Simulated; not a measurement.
## Charge state −1 of O_N in AlN (F-43m)

How does the lattice of AlN (F-43m) respond to O_N at charge −1, and which states lie at the filling edge? The model is a cell of 54 host atoms with 1 N taken out and 1 O put in.

Program: an electronic-structure code. Level of theory: plane-wave PAW DFT, r2SCAN; relaxation and single points of a defect supercell at fixed charge in a uniform background. Results are calculated unless marked as measured.

### Step 1. The structure

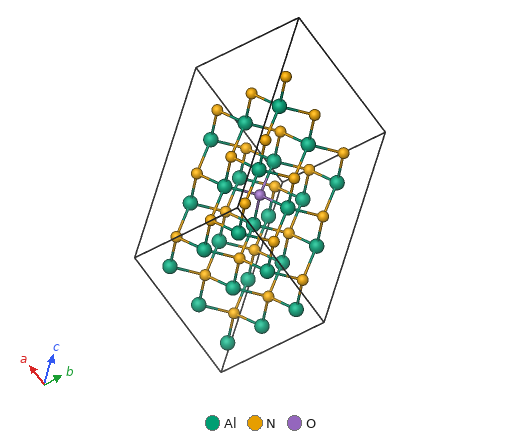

The cell as given, from a free direction (aluminium teal, nitrogen orange, oxygen purple).

The cell holds 54 atoms: 27 Al, 26 N and 1 O. Its edges and angles: a = 9.269 Å, b = 9.269 Å, c = 9.269 Å, α = 60.0°, β = 60.0°, γ = 60.0°. It derives from AlN (space group F-43m). Nearest the centre at fractional (0.417, 0.417, 0.417): O28 at 0.00 Å, Al29 at 1.89 Å, Al33 at 1.89 Å, Al45 at 1.89 Å, Al27 at 1.89 Å, N44 at 3.09 Å, N34 at 3.09 Å, N32 at 3.09 Å. The cell carries charge −1.

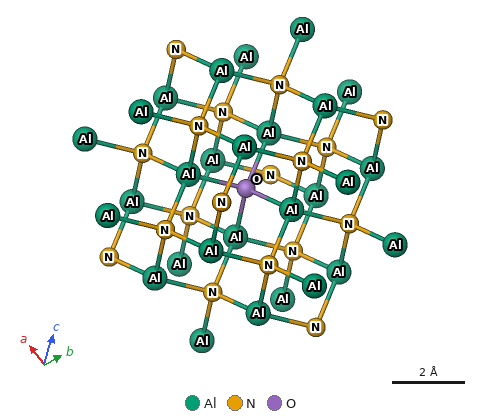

The atoms within 5 Å of the centre.

Structure file:

```xyz
54
Lattice="0.0000 6.5542 6.5542 6.5542 0.0000 6.5542 6.5542 6.5542 0.0000" Properties=species:S:1:pos:R:3 pbc="T T T"
Al    0.0000    0.0000    0.0000
N     1.0924    1.0924    1.0924
Al    2.1847    2.1847    0.0000
N     3.2771    3.2771    1.0924
Al    4.3695    4.3695    0.0000
N     5.4618    5.4618    1.0924
Al    2.1847    0.0000    2.1847
N     3.2771    1.0924    3.2771
Al    4.3695    2.1847    2.1847
N     5.4618    3.2771    3.2771
Al    6.5542    4.3695    2.1847
N     7.6466    5.4618    3.2771
Al    4.3695    0.0000    4.3695
N     5.4618    1.0924    5.4618
Al    6.5542    2.1847    4.3695
N     7.6466    3.2771    5.4618
Al    8.7389    4.3695    4.3695
N     9.8313    5.4618    5.4618
Al    0.0000    2.1847    2.1847
N     1.0924    3.2771    3.2771
Al    2.1847    4.3695    2.1847
N     3.2771    5.4618    3.2771
Al    4.3695    6.5542    2.1847
N     5.4618    7.6466    3.2771
Al    2.1847    2.1847    4.3695
N     3.2771    3.2771    5.4618
Al    4.3695    4.3695    4.3695
O     5.4618    5.4618    5.4618
Al    6.5542    6.5542    4.3695
N     7.6466    7.6466    5.4618
Al    4.3695    2.1847    6.5542
N     5.4618    3.2771    7.6466
Al    6.5542    4.3695    6.5542
N     7.6466    5.4618    7.6466
Al    8.7389    6.5542    6.5542
N     9.8313    7.6466    7.6466
Al    0.0000    4.3695    4.3695
N     1.0924    5.4618    5.4618
Al    2.1847    6.5542    4.3695
N     3.2771    7.6466    5.4618
Al    4.3695    8.7389    4.3695
N     5.4618    9.8313    5.4618
Al    2.1847    4.3695    6.5542
N     3.2771    5.4618    7.6466
Al    4.3695    6.5542    6.5542
N     5.4618    7.6466    7.6466
Al    6.5542    8.7389    6.5542
N     7.6466    9.8313    7.6466
Al    4.3695    4.3695    8.7389
N     5.4618    5.4618    9.8313
Al    6.5542    6.5542    8.7389
N     7.6466    7.6466    9.8313
Al    8.7389    8.7389    8.7389
N     9.8313    9.8313    9.8313
```

Known beforehand: the electronic dielectric constant, 4.64, and the static one, 8.51, computed on the host (DFPT, PBEsol, on the r2SCAN cell), and a cell off the functional's own equilibrium shifts the ionic part.

The cell's shortest repeat is 9.3 Å.

### Step 2. Relaxing the atoms, r2SCAN

Random displacements of about 0.05 Å break the site symmetry at the start, so that the relaxation can reach a distorted minimum if there is one. Forces are taken at one point at (¼, ¼, ¼). The cell holds 1 electron more than the neutral one, with a uniform background that keeps it neutral on the whole.

File qm1.relax/input.yaml:

```yaml
crystal:
  lattice:
    - [0.0, 2.18472995, 2.18472995]
    - [2.18472995, 0.0, 2.18472995]
    - [2.18472995, 2.18472995, 0.0]
  atoms:
    - { symbol: Al, position: [0.0, 0.0, 0.0] }
    - { symbol: "N", position: [0.25, 0.25, 0.25] }
  supercell: [3, 3, 3]
  defects: [{ substitution: { at: 27, symbol: O } }]
total_charge: -1
basis:
  ecutwfc: 500
  xc_grid: 2
hamiltonian:
  xc: r2scan
  pseudopotentials: { kind: paw, paw: { folder: soft_1 } }
kpoints:
  mp_grid: { grid: [1, 1, 1], shift: [0.25, 0.25, 0.25] }
scf:
  occupations: { method: fixed }
  max_iter: 80
output:
  forces: true
  charged_corrections: { epsilon: 4.64, static_epsilon: 8.51 }
relax:
  f_tol: 0.02
  max_steps: 80
  random_displacement: { amplitude: 0.05, seed: 6786 }
checkpoint:
  write: "../qm1.relax.run"
  compress: false
  write_wavefunctions: true
  write_every: 100000
```

Run with:

```
$ dft run input.yaml --threads 4 --pin off --max-ram 7536MiB --backend cpu --events-out ev --progress --plain --runs-dir out
```

Numbers of over 12 decimals in the logs are rounded to 6 here.

Log:

```text
[... repeated set-up lines and file paths are left out, and long positions are rounded to six places ...]
Engine: dft, aarch64-unknown-linux-gnu
Pseudopotentials: kind: paw
Pseudopotential: Al, paw, valence charge 3, recommended cutoff 500 eV (meta_gga), soft_1/Al.paw
Pseudopotential: N, paw, valence charge 5, recommended cutoff 500 eV (meta_gga), soft_1/N.paw
Pseudopotential: O, paw, valence charge 6, recommended cutoff 500 eV (meta_gga), soft_1/O.paw
Functional definition: r2SCAN
  parameter k0 = 0.174
  parameter k1 = 0.065
  parameter a1 = 4.9479
  exchange = r2scan_x(k0 = k0, k1 = k1, a1 = a1)
  correlation = r2scan_c
Crystal: 54 atoms, lattice volume = 563.102 Å³
Basis set: ecut = 500 eV, 14331 PW (Γ), exchange–correlation on 144×144×144 points (8 copies of the dense FFT grid, shifted against one another)
Bands: 163, of which v1, the nominal top of the filled ones, is band 109 counted from 1 (108 counted from 0)
Symmetry: 1 space group operations
k-points: 1
Non-local potential: Al, projectors of the file, l = 0: 2, l = 1: 2, l = 2: 1
Non-local potential: N, projectors of the file, l = 0: 2, l = 1: 2, l = 2: 1
Non-local potential: O, projectors of the file, l = 0: 2, l = 1: 2, l = 2: 1
PAW form: soft (Blöchl's): semilocal exchange-correlation on the pseudo side does not see the compensation charge
PAW frozen core: Al, regenerated for the run's functional (the file was generated under x = pbe(κ = 0.804, μ = 0.219515), c = pbe(β = 0.066725))
PAW frozen core: N, regenerated for the run's functional (the file was generated under x = pbe(κ = 0.804, μ = 0.219515), c = pbe(β = 0.066725))
PAW frozen core: O, regenerated for the run's functional (the file was generated under x = pbe(κ = 0.804, μ = 0.219515), c = pbe(β = 0.066725))
PAW one-centre angular grid: Al, 302 points (default); XC on 160 Gauss nodes
PAW one-centre angular grid: N, 302 points (default); XC on 160 Gauss nodes
PAW one-centre angular grid: O, 302 points (default); XC on 160 Gauss nodes
Initial density: superposition of atomic densities (chi_scale 0.1, normalization cell, long waves kept (reshape's long-wave potential 0.18 eV rms))
Initial wavefunctions: pseudopotential atomic-orbital guess
Functional: x = r2scan, c = r2scan; τ floored in thin density (d = 2e-4 eV/Å³)
SCF iter   1: F=—  HF=-25262.067025 eV  |F-HF|=—  |Δ(HF+E_count)|=         —  Δρ=1.33e-1  dr2=1.28e2  dr2_τ=1.45e1  ethr=3.10e-3  ⟨swp⟩=5.0  Hψ=528  notcnv=0  defer=51
preconditioner: auto → Resta (q_TF=auto, 2.329 Å⁻¹)  ε∞=3.3  [insulator: Δε(μ)=0.677 eV  Ē_g=15.313 eV  n_scr=112 (ndim 8)  ℏωp=23.1 eV  f_vac=0.000  ε∞_Penn≈3.3]
SCF iter   2: F=—  HF=-25231.501890 eV  |F-HF|=—  |Δ(HF+E_count)|=    3.06e1  Δρ=4.78e-2  dr2=8.53e0  dr2_τ=2.87e0  ethr=3.10e-3  ⟨swp⟩=4.0  Hψ=354  notcnv=0  defer=51
SCF iter   3: F=—  HF=-25233.627060 eV  |F-HF|=—  |Δ(HF+E_count)|=    2.13e0  Δρ=2.45e-2  dr2=2.19e0  dr2_τ=1.26e-1  ethr=3.10e-3  ⟨swp⟩=2.0  Hψ=283  notcnv=0  defer=51
SCF iter   4: F=—  HF=-25233.919015 eV  |F-HF|=—  |Δ(HF+E_count)|=   2.92e-1  Δρ=7.07e-3  dr2=2.15e-1  dr2_τ=3.24e-2  ethr=1.00e-3  ⟨swp⟩=3.0  Hψ=227  notcnv=0  defer=51
SCF iter   5: F=—  HF=-25233.877846 eV  |F-HF|=—  |Δ(HF+E_count)|=   4.12e-2  Δρ=1.38e-3  dr2=6.78e-3  dr2_τ=7.84e-4  ethr=9.87e-5  ⟨swp⟩=2.0  Hψ=224  notcnv=0  defer=52
SCF iter   6: F=—  HF=-25233.880659 eV  |F-HF|=—  |Δ(HF+E_count)|=   2.81e-3  Δρ=3.73e-4  dr2=9.89e-4  dr2_τ=5.01e-5  ethr=3.11e-6  ⟨swp⟩=2.0  Hψ=282  notcnv=0  defer=52
SCF iter   7: F=—  HF=-25233.881045 eV  |F-HF|=—  |Δ(HF+E_count)|=   3.86e-4  Δρ=1.36e-4  dr2=1.12e-4  dr2_τ=1.15e-5  ethr=4.54e-7  ⟨swp⟩=2.0  Hψ=197  notcnv=0  defer=52
SCF iter   8: F=—  HF=-25233.881068 eV  |F-HF|=—  |Δ(HF+E_count)|=   2.33e-5  Δρ=4.91e-5  dr2=1.43e-5  dr2_τ=1.71e-6  ethr=5.12e-8  ⟨swp⟩=2.0  Hψ=221  notcnv=0  defer=52
SCF iter   9: F=-25233.881073 eV  HF=-25233.881072 eV  |F-HF|=3.82e-7  |Δ(HF+E_count)|=   4.05e-6  Δρ=1.24e-5  dr2=1.30e-6  dr2_τ=5.91e-8  ethr=4.59e-9  ⟨swp⟩=4.0  Hψ=386  notcnv=0
SCF 1 converged in 9 iterations: F = -25233.881073 eV  dr2 = 1.30e-6
  greatest PAW one-centre occupation: 0.882 electrons in one spin orbital (limit 2), on the O atom at site 27 (counted from 0), in its partial waves of l = 0
relax step   1: F+E_penalty+E_count = -25233.88107263 eV  Δ(F+E_penalty+E_count) = +0.000e0 eV  max|allowed force component| = 1.504e0 eV/Å  Δτ_max = 0.0000 Å  (9 SCF iters, dr2 threshold 1.00e-5 eV, accepted)
[... the SCF cycles and remarks between the steps are left out from here to the last step ...]
relax step   2: F+E_penalty+E_count = -25234.73952559 eV  Δ(F+E_penalty+E_count) = -8.585e-1 eV  max|allowed force component| = 9.643e-1 eV/Å  Δτ_max = 0.0436 Å  (5 SCF iters, dr2 threshold 1.00e-4 eV, accepted)
relax step   3: F+E_penalty+E_count = -25235.14568930 eV  Δ(F+E_penalty+E_count) = -4.062e-1 eV  max|allowed force component| = 1.151e-1 eV/Å  Δτ_max = 0.0508 Å  (6 SCF iters, dr2 threshold 5.81e-5 eV, accepted)
relax step   4: F+E_penalty+E_count = -25235.12431062 eV  Δ(F+E_penalty+E_count) = +2.138e-2 eV  max|allowed force component| = 2.940e-1 eV/Å  Δτ_max = 0.0240 Å  (7 SCF iters, dr2 threshold 8.29e-7 eV, rejected (line search))
relax step   5: F+E_penalty+E_count = -25235.15140793 eV  Δ(F+E_penalty+E_count) = -5.719e-3 eV  max|allowed force component| = 3.452e-2 eV/Å  Δτ_max = 0.0072 Å  (7 SCF iters, accepted)
relax step   6: F+E_penalty+E_count = -25235.15179874 eV  Δ(F+E_penalty+E_count) = -3.908e-4 eV  max|allowed force component| = 2.491e-2 eV/Å  Δτ_max = 0.0028 Å  (6 SCF iters, accepted)
SCF iter   1: F=—  HF=-25235.152352 eV  |F-HF|=—  |Δ(HF+E_count)|=         —  Δρ=2.80e-4  dr2=6.53e-4  dr2_τ=1.93e-3  ethr=3.22e-6  ⟨swp⟩=4.0  Hψ=324  notcnv=0  defer=52
SCF iter   2: F=—  HF=-25235.152341 eV  |F-HF|=—  |Δ(HF+E_count)|=   1.10e-5  Δρ=1.42e-4  dr2=1.49e-4  dr2_τ=5.14e-6  ethr=2.99e-7  ⟨swp⟩=2.0  Hψ=280  notcnv=0  defer=49
SCF iter   3: F=—  HF=-25235.152376 eV  |F-HF|=—  |Δ(HF+E_count)|=   3.48e-5  Δρ=6.16e-5  dr2=3.17e-5  dr2_τ=2.60e-6  ethr=6.82e-8  ⟨swp⟩=2.0  Hψ=227  notcnv=0  defer=45
SCF iter   4: F=—  HF=-25235.152140 eV  |F-HF|=—  |Δ(HF+E_count)|=   2.36e-4  Δρ=1.62e-5  dr2=1.61e-6  dr2_τ=7.39e-8  ethr=1.45e-8  ⟨swp⟩=2.0  Hψ=227  notcnv=0  defer=45
SCF iter   5: F=—  HF=-25235.152141 eV  |F-HF|=—  |Δ(HF+E_count)|=   9.93e-7  Δρ=7.81e-6  dr2=2.62e-7  dr2_τ=3.05e-8  ethr=7.38e-10  ⟨swp⟩=2.0  Hψ=227  notcnv=0  defer=45
SCF iter   6: F=-25235.152141 eV  HF=-25235.152141 eV  |F-HF|=1.75e-8  |Δ(HF+E_count)|=   8.39e-8  Δρ=2.78e-6  dr2=3.47e-8  dr2_τ=5.14e-9  ethr=4.59e-11  ⟨swp⟩=4.0  Hψ=494  notcnv=0
SCF 7 converged in 6 iterations: F = -25235.152141 eV  dr2 = 3.47e-8
relax step   7: F+E_penalty+E_count = -25235.15214106 eV  Δ(F+E_penalty+E_count) = -3.423e-4 eV  max|allowed force component| = 8.799e-3 eV/Å  Δτ_max = 0.0062 Å  (6 SCF iters, accepted)
NSCF: frozen V_eff on 1 k-points
the band table was solved once a step of the walk had ended and its energy, with any forces and stress, was formed, with the checks that follow a solve (946 applications of the Hamiltonian). They found nothing against the state; [...]
iter 1 solved again at ethr=1.59e-11 eV; its pass at ethr=3.10e-3 eV (dr2=3.47e-8 eV) is discarded
SCF iter   1: F=—  HF=-25235.152141 eV  |F-HF|=—  |Δ(HF+E_count)|=         —  Δρ=2.78e-6  dr2=3.47e-8  dr2_τ=5.14e-9  ethr=1.59e-11  ⟨swp⟩=1.0  Hψ=455  notcnv=0
SCF iter   2: F=-25235.152141 eV  HF=-25235.152141 eV  |F-HF|=2.43e-9  |Δ(HF+E_count)|=   2.04e-9  Δρ=8.82e-7  dr2=3.73e-9  dr2_τ=8.20e-10  ethr=1.59e-11  ⟨swp⟩=3.0  Hψ=385  notcnv=0
SCF 8 converged in 2 iterations: F = -25235.152141 eV  dr2 = 3.73e-9
NSCF: frozen V_eff on 1 k-points
the band table was solved once a step of the walk had ended and its energy, with any forces and stress, was formed, with the checks that follow a solve (638 applications of the Hamiltonian). They found nothing against the state; [...]
SCF converged after 2 iterations
Free energy (F): -25235.152141 eV
Harris-Foulkes:  -25235.152141 eV  (|F-HF|=2.43e-9)
Internal energy: -25235.152141 eV  (E = F + TS)
E sigma→0 (E₀):  -25235.152141 eV
Fermi energy:    11.396126 eV
--- Per-component energies (eV) ---
  E_band       = 307.829034
  E_kinetic    = 4323.886945
  E_local      = -5854.315510  (includes V_loc(G=0)·N_el)
  E_nonlocal   = 1195.475269
  E_hartree    = 2187.397584
  E_xc         = -2620.975638
  E_vxc        = -3215.076541  (∫ρ·V_xc dr)
  E_paw        = -16370.721518  (= ΣΔE_a)
  E_vpaw       = -689.575626  (= ΣTr[D̂ρ^β])
  E_aug_tail   = -0.000011  (compensation charges beyond the density's cutoff)
  E_vtau       = 172.638769  (kinetic-family band-sum trace: ∫τ·v_τ [+ j·A + Jᵃ·Aᵃ] dr)
  E_ewald      = -8093.475717
  E_core_change = -2.423545  (= ΣΔE_core)
  E_smearing   = -0.000000  (= −TS)
  E_closure    = 0.000000  (closes the sum)
  E_deformation_potential = -17.178557  (in the stress; not in F)
  Σ components = -25235.152141   (vs F -25235.152141, Δ=0.00e0)
--- Forces (eV/Å), atoms counted from 1 ---
  atom   1  Al     0.00190472     0.00065876     0.00458556
  atom   2  N     -0.00146581    -0.00155307     0.00001773
  [... 13 atoms left out ...]
  atom  16  N     -0.00182818    -0.00109520     0.00215927
  [... 10 atoms left out ...]
  atom  27  Al     0.00198509     0.00382780    -0.00034258
  atom  28  O      0.00264769    -0.00331504    -0.00051530
  atom  29  Al    -0.00120486     0.00223832    -0.00349206
  atom  30  N      0.00123771    -0.00056599     0.00140591
  [... 1 atom left out ...]
  atom  32  N     -0.00292851    -0.00303874     0.00156058
  atom  33  Al    -0.00655673     0.00549450     0.00184681
  atom  34  N      0.00198293    -0.00071471    -0.00070926
  [... 10 atoms left out ...]
  atom  45  Al     0.00777291    -0.00308042     0.00088378
  atom  46  N     -0.00422035     0.00396711     0.00278748
  [... 8 atoms left out ...]
  max |Σ_I F_I| component: 2.07e-2 eV/Å
--- Charged-cell corrections in eV (Makov–Payne, q = -1.000 e, ε = 8.510) ---
  F (periodic)     = -25235.152141  (uncorrected; the corrections below are reported, never added to it)
  E_corr1          = +0.295917  (monopole, q²α_M/2εL)
  F Makov-Payne    = -25234.856224  (F + E_corr1; no measured alignment; for a localised charge, not one spread in a band: unchecked)
  no potential alignment in this run, which stands beside a crystal: run the host's input off dft write-host-input, and read the two finished runs by dft place-levels (neither reads a slab, a wire or a sheet, whose cell leaves a vacuum)
--- Band table (eV) ---
  k-point 0: bands = ["-13.0692", "-8.8603", "-8.1533", "-7.7994", [... 155 left out ...] "17.7674", "18.5353", "18.7471", "18.7481"]
--- Relaxed structure (7 steps of the walk, 6 accepted, 0 SCFs on fresh bases) ---
  F+E_penalty+E_count = -25235.15214106 eV   max|allowed force component| = 8.799e-3 eV/Å
  atoms:
    - { symbol: Al, position: [-0.002216, -0.002072, -0.000653] }
    - { symbol: N, position: [0.082324, 0.082430, 0.083818] }
    [... 13 atoms left out ...]
    - { symbol: N, position: [0.082522, 0.749663, 0.417799] }
    [... 10 atoms left out ...]
    - { symbol: Al, position: [0.329591, 0.329804, 0.331180] }
    - { symbol: O, position: [0.415713, 0.415558, 0.416851] }
    - { symbol: Al, position: [0.330576, 0.330910, 0.673393] }
    - { symbol: N, position: [0.415361, 0.415432, 0.752767] }
    [... 1 atom left out ...]
    - { symbol: N, position: [0.416251, 0.749535, 0.084318] }
    - { symbol: Al, position: [0.330395, 0.672136, 0.332296] }
    - { symbol: N, position: [0.415416, 0.751294, 0.416807] }
    [... 10 atoms left out ...]
    - { symbol: Al, position: [0.672075, 0.330567, 0.332164] }
    - { symbol: N, position: [0.751061, 0.415535, 0.416881] }
    [... 8 atoms left out ...]
```

It took 61 s on 4 threads of Arm Neoverse V1, shared host; peak memory 1.2 GiB.

Relaxation path:

| step | energy less that of the first step (eV) | largest force component (eV/Å) |
| --- | --- | --- |
| 1 | 0.0000 | 1.5044 |
| 2 | -0.8585 | 0.9643 |
| 3 | -1.2646 | 0.1151 |
| 4 | -1.2432 | 0.2940 |
| 5 | -1.2703 | 0.0345 |
| 6 | -1.2707 | 0.0249 |
| 7 | -1.2711 | 0.0088 |

Relaxation step 4 was tried and not accepted.

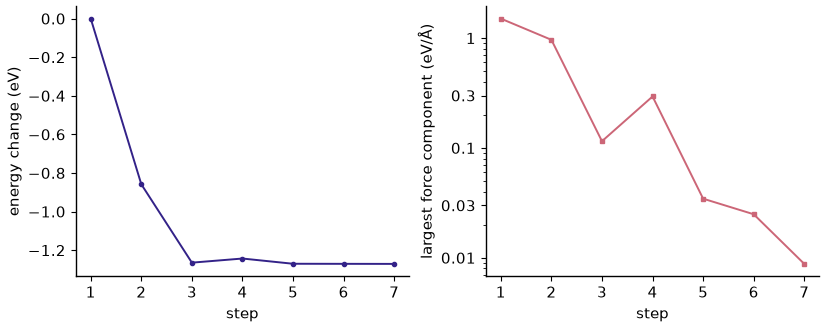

Energy and largest force along the relaxation.

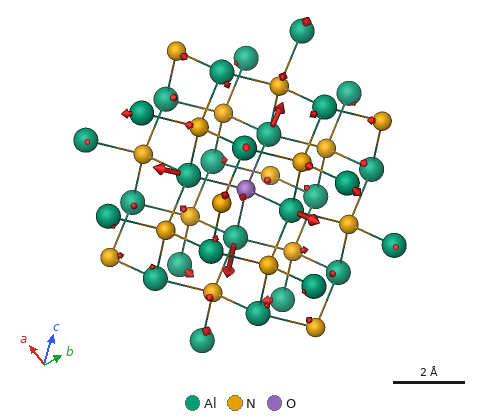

Displacements in the relaxation from the typed sites near the centre, exaggerated, the mean shift taken out; the longest in the cell stands for 0.07 Å.

The atoms that moved most (Å, from the sites as typed, ahead of the random displacement, the mean shift of all atoms taken out):

| atom | dx | dy | dz | length |
| --- | --- | --- | --- | --- |
| Al27 | -0.039 | -0.040 | -0.040 | 0.068 |
| Al45 | -0.028 | 0.027 | 0.025 | 0.046 |
| Al33 | 0.027 | -0.027 | 0.025 | 0.046 |
| Al29 | 0.026 | 0.025 | -0.026 | 0.044 |
| Al1 | -0.020 | -0.020 | -0.020 | 0.035 |
| Al13 | 0.014 | -0.022 | 0.014 | 0.030 |
| Al5 | 0.014 | 0.014 | -0.022 | 0.030 |
| Al37 | -0.022 | 0.014 | 0.014 | 0.029 |

The largest force component ends at 0.0088 eV/Å, within the tolerance of 0.02 eV/Å. The energy fell by 1.27 eV, counted from the randomly displaced start.

Neighbours of O28 at the end:

| atom | distance (Å) |
| --- | --- |
| Al45 | 1.940 |
| Al29 | 1.942 |
| Al33 | 1.942 |
| Al27 | 1.949 |
| N26 | 3.085 |
| N22 | 3.085 |
| N10 | 3.087 |
| N44 | 3.087 |
| N32 | 3.089 |
| N40 | 3.089 |
| N24 | 3.090 |
| N16 | 3.093 |
| N12 | 3.093 |
| N46 | 3.108 |
| N34 | 3.110 |
| N30 | 3.111 |

(Part 1 of 2 ends here.)

[Logs are printed without paths, hosts, clocks, repeated set-up lines and the standing remarks that a program may print on its own settings, such as how far it seeks lower states.]

[Hosts, paths, dates, database ids (printed as entryN), source tags and the programs' standing remarks are cut or masked in the printed files.]

[A defect's name tells the site on which it was built; relaxed atoms can leave that site.]

[For some hosts the program warned that the k-mesh of the response run may be too coarse for force constants and the static dielectric constant; such warnings are not shown here.]
